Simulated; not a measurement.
Run report: Ga4N4Cl, single-point calculation (part 1 of 2)

The run: single-point calculation of Ga4N4Cl (slab, 9 atoms in the cell). Method and program: DFT, PBE, plane waves, PAW, PAW set soft_1, spin-polarised.

The structure derives from an entry of the Crystallography Open Database.

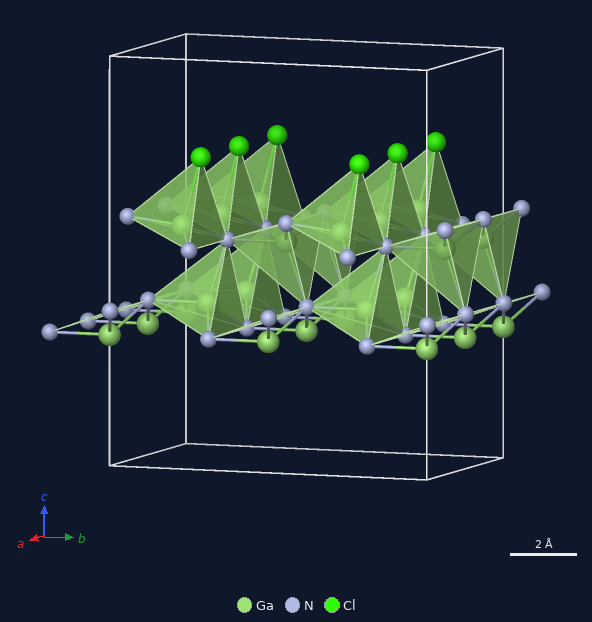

The structure (polyhedral view of the 2 × 2 repeat of the cell, with the vacuum cut short, seen slightly off an axis; polyhedra are completed across the faces of the cell).

Key numbers:

| quantity | value |
| --- | --- |
| outcome | converged |
| electrons treated | 79 |
| free energy | −17747.5442 eV |
| Fermi energy | −1.286 eV |
| gap on the k-point mesh | none (metallic) |
| net moment of the cell | 0.67 μB |
| integrated absolute moment | 0.77 μB |
| largest force (length of the vector) | 2.612 eV/Å |
| hardware | 4 threads of Arm Neoverse V1, 24 GiB of memory available, shared host |
| wall time | 17 s (CPU time 67 s) |
| peak memory | 0.82 GiB |

Settings chosen away from the usual ones: kpoints.mp_grid.grid set to [6, 4, 1] (from [8, 5, 1]); basis.ecutwfc removed. These settings are looser than, or depart from, a standard set-up, so the numbers are not reference values for this system. Warnings of the run: the state was not tested for a lower one.

Input file:
```yaml
crystal:
  lattice:
    - [3.2186527257, 0.0, 0.0]
    - [0.0, 5.2434880734, 0.0]
    - [0.0, 0.0, 19.19107783]
  atoms:
    - { symbol: Ga, position: [0.0, 0.0008659249, 0.2084301901] }
    - { symbol: "N", position: [0.0, 0.6241340751, 0.2084301901] }
    - { symbol: Ga, position: [0.5, 0.5008659249, 0.2568456578] }
    - { symbol: "N", position: [0.5, 0.1241340751, 0.2568456578] }
    - { symbol: Ga, position: [0.5, 0.9918618155, 0.3610150163] }
    - { symbol: "N", position: [0.5, 0.6214454683, 0.3602829984] }
    - { symbol: Ga, position: [0.0, 0.4623164214, 0.3897090821] }
    - { symbol: "N", position: [0.0, 0.115521964, 0.4007632035] }
    - { symbol: Cl, position: [0.1666666667, 0.615521964, 0.5047105656], spin: 1.0 }
kpoints:
  mp_grid: { grid: [6, 4, 1] }
hamiltonian:
  xc: pbe
  pseudopotentials: { kind: paw, paw: { folder: soft_1 } }
scf:
  occupations: { method: gaussian, width: 0.05 }
output:
  forces: true
  eigenvalues: true
magnetization:
  spin_polarized: true
efield:
  axis: 3
  dipole_correction: true
  ramp_width: 0.04
```

Launched with:
```bash
dft run input.yaml --threads 4 --pin off --max-ram 12288MiB --backend cpu --events-out ev --progress --plain --runs-dir out
```

Log:
```
Engine: dft, aarch64-unknown-linux-gnu
Pseudopotentials: kind: paw
Pseudopotential: Ga, paw, valence charge 13, recommended cutoff 420 eV (normal), [file]
Pseudopotential: N, paw, valence charge 5, recommended cutoff 420 eV (normal), [file]
Pseudopotential: Cl, paw, valence charge 7, recommended cutoff 420 eV (normal), [file]
Functional definition: PBE
  parameter kappa = 0.804
  parameter beta = 0.06672455060314922
  exchange = pbe_x(kappa = kappa, mu = beta*pi^2/3)
  correlation = pbe_c(beta = beta)
Crystal: 9 atoms, lattice volume = 323.887 Å³
Basis set: ecut = 420 eV, 6387 PW (Γ), exchange–correlation on 48×72×270 points (8 copies of the dense FFT grid, shifted against one another)
Bands: 49, of which v1, the nominal top of the filled ones, is band 40 counted from 1 (39 counted from 0)
Symmetry: 1 space group operations
k-points: 14 of 24 (time reversal used)
Non-local potential: Ga, projectors of the file, l = 0: 2, l = 1: 2, l = 2: 3, l = 3: 1
Non-local potential: N, projectors of the file, l = 0: 2, l = 1: 2, l = 2: 1
Non-local potential: Cl, projectors of the file, l = 0: 2, l = 1: 2, l = 2: 1
PAW form: soft (Blöchl's): semilocal exchange-correlation on the pseudo side does not see the compensation charge
PAW one-centre angular grid: Ga, 590 points (default); XC on 64 Gauss nodes
PAW one-centre angular grid: N, 110 points (default); XC on 64 Gauss nodes
PAW one-centre angular grid: Cl, 110 points (default); XC on 64 Gauss nodes
Initial density: superposition of atomic densities (neutral atoms: chi_scale 0, normalization atom)
Starting moments: Σ|m| = 1 μB on 1 of 9 sites
Initial wavefunctions: pseudopotential atomic-orbital guess
Functional: x = pbe(κ = 0.804, μ = 0.2195149727645171), c = pbe(β = 0.06672455060314922)
```
